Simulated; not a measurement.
**Single-point calculation of NaTiO2**

The run: single-point calculation of NaTiO2 (R-3m, 4 atoms in the cell). Method and program: DFT, LDA, PAW with the program's default frozen-core files, scalar-relativistic, spin-polarised.

The structure derives from a Materials Project entry. It belongs to a series of runs on one base structure; here: collinear moments without spin-orbit coupling, PAW files. Figures and captions count atoms from 1; the log counts them from 0 in places.

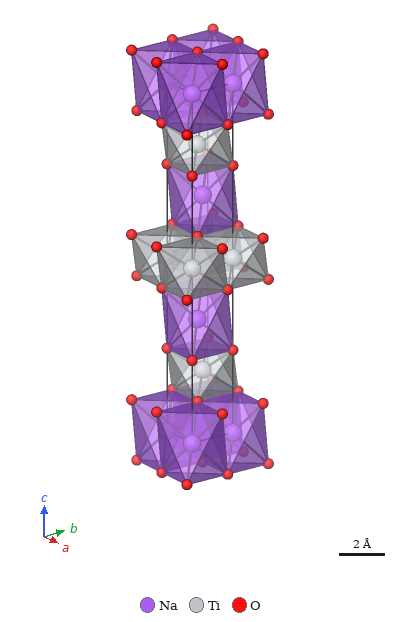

Fig. 1: The structure as given in the input (polyhedral view of the cell 3 times as large as that of the calculation, set on its symmetry axes, seen slightly off an axis; polyhedra are completed across the faces of the cell). An atom can appear more than once, as a periodic image.

Key numbers

| quantity | value |
| --- | --- |
| outcome | converged |
| space group (tolerance 0.01 Å) | R-3m (166) |
| electrons treated | 33 |
| free energy | −5032.7485 eV |
| Fermi energy | 11.359 eV |
| net moment of the cell | 0.00 μB |
| integrated absolute moment | 0.00 μB |
| pressure | −9.58 GPa |
| largest force (length of the vector) | 0.233 eV/Å |
| hardware | 2 threads of Arm Neoverse V2, 24 GiB of memory available, shared host |
| wall time | 8.4 s (CPU time 16 s) |
| peak memory | 0.4 GiB |

The program warns: some starting moments were not kept.

The input
```yaml
crystal:
  lattice:
    - [1.50659145, 0.8698309792, 5.3990454898]
    - [-1.50659145, 0.8698309792, 5.3990454898]
    - [0.0, -1.7396619584, 5.3990454898]
  atoms:
    - { symbol: Na, position: [0.0, 0.0, 0.0] }
    - { symbol: Ti, position: [0.5, 0.5, 0.5], spin: 1.0 }
    - { symbol: O, position: [0.76380361, 0.76380361, 0.76380361] }
    - { symbol: O, position: [0.23619639, 0.23619639, 0.23619639] }
magnetization:
  spin_polarized: true
kpoints:
  mp_grid: { grid: [9, 9, 9] }
scf:
  occupations: { method: fermi_dirac, width: 0.1 }
  lower_state_search: "off"
hamiltonian:
  xc: lda
  pseudopotentials: { kind: paw }
output:
  forces: true
  stress: true
  eigenvalues: true
```

Launched with:
```bash
dft run input.yaml --threads 2 --pin off --max-ram 6144MiB --backend cpu --events-out ev --progress --plain --runs-dir out
```

What the program printed
```
basis.fft_grid_basis auto: the FFT boxes are laid along the combinations [[1, 0, -1], [0, 1, -1], [0, 0, 1]] of the cell's own vectors, 3.013, 3.013 and 5.672 Å long. The dense box has 24×24×40 points. Along the cell's own vectors, as sized, it would have 40×40×40, 2.78 times as many. Of the 12 symmetry operations that the crystal satisfies within crystal.symmetry.tolerance (time reversal apart; of a slab, those that keep its plane) the dense box along the cell's own vectors carries 12, and the one as laid loses 8 of those. basis.fft_grid_basis: typed keeps the cell's own vectors: state it where this run's energies or levels are differenced outside the engine with another run's, or held beside a run that keeps those vectors.
Engine: dft, aarch64-unknown-linux-gnu
Pseudopotentials: kind: paw
Pseudopotential: Na, paw, valence charge 9, recommended cutoff 420 eV (normal), Na.paw
Pseudopotential: Ti, paw, valence charge 12, recommended cutoff 420 eV (normal), Ti.paw
Pseudopotential: O, paw, valence charge 6, recommended cutoff 420 eV (normal), O.paw
Functional definition: SPW92
  exchange = slater_x
  correlation = pw_c
Crystal: 4 atoms, lattice volume = 42.452 Å³
Basis set: ecut = 420 eV, 799 PW (Γ), FFT grids on a1−a3, a2−a3, a3
Bands: 21, of which v1, the nominal top of the filled ones, is band 17 counted from 1 (16 counted from 0)
Symmetry: 12 space group operations
Space group: R-3m (ITA 166), of the structure as read, at distance tolerance 3.5e-5 Å
Magnetic group: BNS 166.97 (UNI 1327), of the structure as read, at distance tolerance 3.5e-5 Å
k-points: 85 of 729
Non-local potential: Na, projectors of the file, l = 0: 3, l = 1: 2, l = 2: 1
Non-local potential: Ti, projectors of the file, l = 0: 3, l = 1: 2, l = 2: 3, l = 3: 1
Non-local potential: O, projectors of the file, l = 0: 2, l = 1: 2, l = 2: 1
PAW form: soft (Blöchl's): semilocal exchange-correlation on the pseudo side does not see the compensation charge
PAW frozen core: Na, regenerated for the run's functional, and the local potential with it (the file was generated under x = pbe(κ = 0.804, μ = 0.2195149727645171), c = pbe(β = 0.06672455060314922))
PAW frozen core: Ti, regenerated for the run's functional, and the local potential with it (the file was generated under x = pbe(κ = 0.804, μ = 0.2195149727645171), c = pbe(β = 0.06672455060314922))
PAW frozen core: O, regenerated for the run's functional, and the local potential with it (the file was generated under x = pbe(κ = 0.804, μ = 0.2195149727645171), c = pbe(β = 0.06672455060314922))
PAW one-centre angular grid: Na, 110 points (default); XC on 64 Gauss nodes
PAW one-centre angular grid: Ti, 590 points (default); XC on 64 Gauss nodes
PAW one-centre angular grid: O, 110 points (default); XC on 64 Gauss nodes
Initial density: superposition of atomic densities (chi_scale 0.1, normalization cell, long waves kept (reshape's long-wave potential 0.11 eV rms))
Starting moments: Σ|m| = 1 μB on 1 of 4 sites
Initial wavefunctions: pseudopotential atomic-orbital guess
Functional: x = slater, c = lda
SCF iter   1: F=—  HF=-5033.176439 eV  |F-HF|=—  |Δ(HF+E_count)|=         —  Δρ=4.96e-2 (↑4.00e-2 ↓4.96e-2)  dr2=1.92e0  dr2_m=1.32e-1  M=0.674 μB ∫|m|=0.716 μB  β_m=0.30  ethr=3.10e-3  ⟨swp⟩=4.8  Hψ=13780  notcnv=0
preconditioner: auto → Kerker (q_TF=auto, 2.616 Å⁻¹)  [metal: Δε(μ)=0.010 eV  Ē_g=9.871 eV  σ=0.100 eV  W_gap=0.03  n_scr=16 (ndim 8)  ℏωp=23.5 eV  f_vac=0.000  D(μ)=2.14/eV (n_scr^D=22)]
spin=Collinear: Kerker preconditioning applied to the charge; magnetization (m = ρ↑ − ρ↓) channel mixes plain (no charge-response kernel on spin).
SCF iter   2: F=—  HF=-5032.835377 eV  |F-HF|=—  |Δ(HF+E_count)|=   3.41e-1  Δρ=2.88e-2 (↑2.53e-2 ↓2.88e-2)  dr2=5.50e-1  dr2_m=1.03e-1  M=0.598 μB ∫|m|=0.629 μB  β_m=0.30  ethr=3.10e-3  ⟨swp⟩=2.2  Hψ=5857  notcnv=0
SCF iter   3: F=—  HF=-5032.757064 eV  |F-HF|=—  |Δ(HF+E_count)|=   7.83e-2  Δρ=1.80e-2 (↑1.80e-2 ↓1.71e-2)  dr2=2.04e-1  dr2_m=7.32e-2  M=0.542 μB ∫|m|=0.569 μB  β_m=0.30  ethr=1.67e-3  ⟨swp⟩=2.0  Hψ=6290  notcnv=0
SCF iter   4: F=—  HF=-5032.727295 eV  |F-HF|=—  |Δ(HF+E_count)|=   2.98e-2  Δρ=1.18e-2 (↑1.16e-2 ↓1.18e-2)  dr2=2.37e-2  dr2_m=4.67e-2  M=0.506 μB ∫|m|=0.530 μB  β_m=0.30  ethr=6.18e-4  ⟨swp⟩=2.0  Hψ=7228  notcnv=0
SCF iter   5: F=—  HF=-5032.726078 eV  |F-HF|=—  |Δ(HF+E_count)|=   1.22e-3  Δρ=9.38e-3 (↑9.09e-3 ↓9.38e-3)  dr2=7.14e-3  dr2_m=3.14e-2  M=0.471 μB ∫|m|=0.493 μB  β_m=0.30  ethr=7.18e-5  ⟨swp⟩=2.0  Hψ=4005  notcnv=0
SCF iter   6: F=—  HF=-5032.730879 eV  |F-HF|=—  |Δ(HF+E_count)|=   4.80e-3  Δρ=7.72e-3 (↑7.72e-3 ↓7.53e-3)  dr2=1.86e-3  dr2_m=2.22e-2  M=0.438 μB ∫|m|=0.458 μB  β_m=0.30  ethr=2.16e-5  ⟨swp⟩=2.0  Hψ=6038  notcnv=0
SCF iter   7: F=—  HF=-5032.733775 eV  |F-HF|=—  |Δ(HF+E_count)|=   2.90e-3  Δρ=6.46e-3 (↑6.46e-3 ↓6.35e-3)  dr2=2.43e-4  dr2_m=1.59e-2  M=0.409 μB ∫|m|=0.427 μB  β_m=0.30  ethr=5.63e-6  ⟨swp⟩=2.0  Hψ=6226  notcnv=0
SCF iter   8: F=—  HF=-5032.736259 eV  |F-HF|=—  |Δ(HF+E_count)|=   2.48e-3  Δρ=5.55e-3 (↑5.55e-3 ↓5.52e-3)  dr2=1.28e-4  dr2_m=1.19e-2  M=0.381 μB ∫|m|=0.397 μB  β_m=0.30  ethr=7.36e-7  ⟨swp⟩=2.3  Hψ=5068  notcnv=0
SCF iter   9: F=—  HF=-5032.738279 eV  |F-HF|=—  |Δ(HF+E_count)|=   2.02e-3  Δρ=4.85e-3 (↑4.83e-3 ↓4.85e-3)  dr2=4.34e-5  dr2_m=9.10e-3  M=0.355 μB ∫|m|=0.370 μB  β_m=0.30  ethr=3.88e-7  ⟨swp⟩=2.1  Hψ=5682  notcnv=0
SCF iter  10: F=—  HF=-5032.739786 eV  |F-HF|=—  |Δ(HF+E_count)|=   1.51e-3  Δρ=4.36e-3 (↑4.36e-3 ↓4.23e-3)  dr2=2.30e-5  dr2_m=7.18e-3  M=0.330 μB ∫|m|=0.344 μB  β_m=0.30  ethr=1.32e-7  ⟨swp⟩=2.0  Hψ=6497  notcnv=0
Mixer restart at iter 10: flushing history
spin-set hold released at iteration 10 (site moments contracting): the magnetisation degrees of freedom join the quasi-Newton model from the next iteration; the mixer history was flushed
SCF iter  11: F=—  HF=-5032.741048 eV  |F-HF|=—  |Δ(HF+E_count)|=   1.26e-3  Δρ=3.92e-3 (↑3.92e-3 ↓3.78e-3)  dr2=2.35e-5  dr2_m=5.76e-3  M=0.308 μB ∫|m|=0.321 μB  β_m=0.26  ethr=6.97e-8  ⟨swp⟩=2.0  Hψ=6415  notcnv=0
SCF iter  12: F=—  HF=-5032.744603 eV  |F-HF|=—  |Δ(HF+E_count)|=   3.56e-3  Δρ=2.60e-3 (↑2.60e-3 ↓2.52e-3)  dr2=1.50e-5  dr2_m=2.54e-3  M=0.226 μB ∫|m|=0.235 μB  β_m=0.49  ethr=6.97e-8  ⟨swp⟩=2.8  Hψ=7002  notcnv=0
SCF iter  13: F=—  HF=-5032.747711 eV  |F-HF|=—  |Δ(HF+E_count)|=   3.11e-3  Δρ=8.77e-4 (↑8.77e-4 ↓8.66e-4)  dr2=1.36e-5  dr2_m=2.91e-4  M=0.101 μB ∫|m|=0.105 μB  β_m=0.85  ethr=4.54e-8  ⟨swp⟩=3.0  Hψ=7914  notcnv=0
SCF iter  14: F=—  HF=-5032.748472 eV  |F-HF|=—  |Δ(HF+E_count)|=   7.61e-4  Δρ=3.00e-4 (↑3.00e-4 ↓2.26e-4)  dr2=4.17e-5  dr2_m=1.63e-5  M=0.024 μB ∫|m|=0.025 μB  β_m=0.87  ethr=4.12e-8  ⟨swp⟩=2.9  Hψ=7472  notcnv=0
SCF iter  15: F=—  HF=-5032.748515 eV  |F-HF|=—  |Δ(HF+E_count)|=   4.34e-5  Δρ=2.00e-4 (↑1.67e-4 ↓2.00e-4)  dr2=4.40e-5  dr2_m=1.60e-6  M=0.007 μB ∫|m|=0.008 μB  β_m=0.69  ethr=4.12e-8  ⟨swp⟩=2.1  Hψ=6570  notcnv=0
SCF iter  16: F=—  HF=-5032.748510 eV  |F-HF|=—  |Δ(HF+E_count)|=   5.00e-6  Δρ=1.94e-5 (↑1.20e-5 ↓1.94e-5)  dr2=1.11e-7  dr2_m=6.66e-8  M=0.001 μB ∫|m|=0.001 μB  β_m=0.71  ethr=4.12e-8  ⟨swp⟩=2.0  Hψ=6153  notcnv=0
iter 17 did not close the SCF: its close was put off for a magnetic moment that had not settled (scf_convergence_deferred on its scf_iter line)
SCF iter  17: F=-5032.748510 eV  HF=-5032.748510 eV  |F-HF|=1.88e-9  |Δ(HF+E_count)|=   1.03e-7  Δρ=6.13e-6 (↑4.53e-6 ↓6.13e-6)  dr2=1.78e-8  dr2_m=6.96e-9  M=0.000 μB ∫|m|=0.000 μB  β_m=0.86  ethr=3.03e-10  ⟨swp⟩=4.9  Hψ=13217  notcnv=0
iter 18 did not close the SCF: its close was put off for a magnetic moment that had not settled (scf_convergence_deferred on its scf_iter line)
SCF iter  18: F=-5032.748510 eV  HF=-5032.748510 eV  |F-HF|=3.52e-10  |Δ(HF+E_count)|=   6.03e-9  Δρ=1.34e-6 (↑1.24e-6 ↓1.34e-6)  dr2=1.92e-9  dr2_m=1.61e-10  M=-0.000 μB ∫|m|=0.000 μB  β_m=0.89  ethr=5.39e-11  ⟨swp⟩=2.0  Hψ=10814  notcnv=0
SCF iter  19: F=-5032.748510 eV  HF=-5032.748510 eV  |F-HF|=9.37e-11  |Δ(HF+E_count)|=  1.17e-10  Δρ=4.54e-7 (↑3.42e-7 ↓4.54e-7)  dr2=2.78e-10  dr2_m=1.54e-11  M=-0.000 μB ∫|m|=0.000 μB  ethr=5.82e-12  ⟨swp⟩=1.0  Hψ=10192  notcnv=0
WARN: the starting moments were not kept: the SCF closed with an absolute magnetisation of 2.1e-5 μB, where they sum to 1 μB in size (1 site). That is at most 0.1 of that sum. Measured as dr2_m measures the in/out step, that magnetisation stands 2.1e-10 eV from none, at or under the dr2_threshold of 1.0e-7 eV: it is no larger than a step whose dr2_m would equal this threshold. The system may hold no moment; this SCF shows only that its start led to no more than that. To try another start: raise the starting moments (crystal.atoms[].spin, magnetization.per_species, magnetization.initial_magnetization, or on a non-collinear deck that types none of these the spinor_matrix: blocks that start its atoms; where the total moment is fixed, keep their sum and leave initial_magnetization as it is; typed ones take the place of any that the run laid by itself, positive ones on a crystal's lanthanoids without a Hubbard term where scf.initial_density.shell_occupations: [] is typed) or, if the notice of its spin-set hold's release reads "site moments contracting" or "site moments show no strong build", lengthen the hold (scf.mixing.spin_hold: { on: { confirm: 4 } }). Each may lead to a state that holds a moment. A second SCF, from the converged charge density, with the starting moments and any scf.initial_density.shell_occupations laid on it anew, would have followed, and was not run: the deck does not ask for one (magnetization.retry_lost_moments is false, the default). To let it run, set magnetization.retry_lost_moments: true and run the deck again, where that key's refused combinations let it; where memory then withholds it, that run's warning says so.
SCF 1 converged in 19 iterations: F = -5032.748510 eV  dr2 = 2.78e-10
  greatest PAW one-centre occupation: 0.999 electrons in one spin orbital (limit 2), on the Na atom at site 0 (counted from 0), in its partial waves of l = 0
```

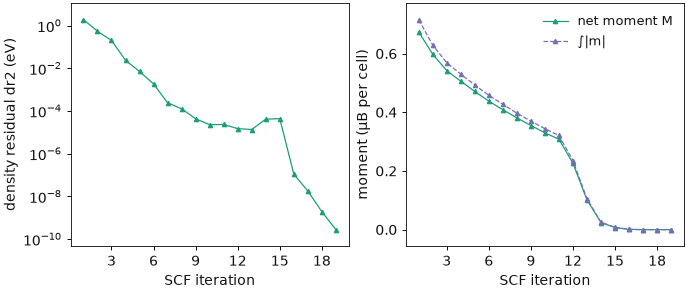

Fig. 2: Convergence of the self-consistent field: density residual dr2 and magnetic moment against the SCF iteration. The residual comes down, with one marked jump up, by a factor of about 3, at step 14. The net moment goes from 0.7 to 0.0 μB per cell, and ∫|m| falls to zero.

```
SCF converged after 19 iterations
Magnetization: -0.0000 μB (16.5000 up, 16.5000 down)
Absolute magnetization: 0.0000 μB (∫|ρ↑−ρ↓|, with the PAW one-centre terms)
Spin contamination: 0.0000 ħ² per cell (⟨S²⟩ above its minimum at these occupations)
Per-site moments (μB) at R_I (Å): [(-2.3310441744785446e-8, 0.96755860676984), (-1.3620977594666446e-5, 0.8548519432789341), (-2.109091487523987e-7, 0.8548519432789342), (-2.1090914868759255e-7, 0.8548519432789341)]
Free energy (F): -5032.748510 eV
Harris-Foulkes:  -5032.748510 eV  (|F-HF|=9.37e-11)
Internal energy: -5032.677028 eV  (E = F + TS)
E sigma→0 (E₀):  -5032.712769 eV
Entropy (-TS):   -0.071482 eV (-17.871 meV/atom)
Fermi energy:    11.359376 eV
--- Per-component energies (eV) ---
  E_band       = -340.811555
  E_kinetic    = 743.211028
  E_local      = -2510.508414  (includes V_loc(G=0)·N_el)
  E_nonlocal   = 226.646462
  E_hartree    = 921.791966
  E_xc         = -281.919958
  E_vxc        = -360.532158  (∫ρ·V_xc dr)
  E_paw        = -1536.553022  (= ΣΔE_a)
  E_vpaw       = -283.217513  (= ΣTr[D̂ρ^β])
  E_aug_tail   = 0.005160  (compensation charges beyond the density's cutoff)
  E_ewald      = -2596.010933
  E_core_change = 0.660683  (= ΣΔE_core)
  E_smearing   = -0.071482  (= −TS)
  E_closure    = 0.000000  (closes the sum)
  Σ components = -5032.748510   (vs F -5032.748510, Δ=0.00e0)
--- Forces (eV/Å), atoms counted from 1 ---
  atom   1  Na    -0.00000000     0.00000000    -0.00000000
  atom   2  Ti     0.00000000     0.00000000     0.00000000
  atom   3  O     -0.00000000     0.00000000     0.23291402
  atom   4  O      0.00000000    -0.00000000    -0.23291402
  max |Σ_I F_I| component: 9.25e-18 eV/Å
--- Stress (GPa, compression-positive) ---
      -11.639215       0.000000       0.000000
        0.000000     -11.639215      -0.000000
        0.000000      -0.000000      -5.455199
  P = ⅓ Tr σ = -9.5779 GPa (-95.779 kbar)
--- Band table (eV; the first three rows and the last of 170) ---
  k-point 0 ↑: bands = ["-46.3542", "-40.4553", "-22.9282", "-22.7539", "-22.7539", "-13.0512", "-12.8903", "-12.8903", "-8.8351", "-7.4886", "3.6733", "5.4885", "5.4885", "7.2057", "7.6638", "7.6638", "11.5389", "11.5389", "12.1612", "13.3097", "14.3860"]
  k-point 1 ↑: bands = ["-46.3466", "-40.4523", "-22.9130", "-22.8165", "-22.7662", "-13.0400", "-12.9251", "-12.8965", "-8.6935", "-7.5341", "3.8797", "5.2574", "5.5550", "7.0566", "7.3441", "7.4808", "11.5146", "11.7475", "12.2117", "13.7050", "14.2834"]
  k-point 2 ↑: bands = ["-46.3270", "-40.4449", "-22.9735", "-22.8729", "-22.7970", "-13.0169", "-13.0038", "-12.9122", "-8.3476", "-7.6314", "4.3578", "4.9766", "5.6938", "5.8556", "7.1301", "7.3522", "11.3434", "12.1800", "12.4245", "13.6890", "14.4522"]
  k-point 84 ↓: bands = ["-46.3466", "-40.4524", "-22.9122", "-22.8166", "-22.7662", "-13.0605", "-12.9240", "-12.8965", "-8.4831", "-7.7505", "4.6085", "4.9451", "5.5907", "6.5702", "7.0624", "7.4206", "11.4861", "11.7540", "12.2860", "13.7966", "14.4348"]
```

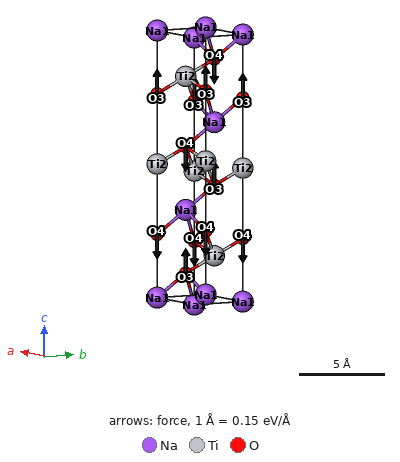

Fig. 3: Forces on the atoms as black arrows (ball-and-stick view of the cell 3 times as large as that of the calculation, set on its symmetry axes, seen at an oblique angle; atoms are numbered from 1 in the order of the input). The largest act on O3, O4 (0.23 eV/Å). The geometry is not a stationary point of this energy.
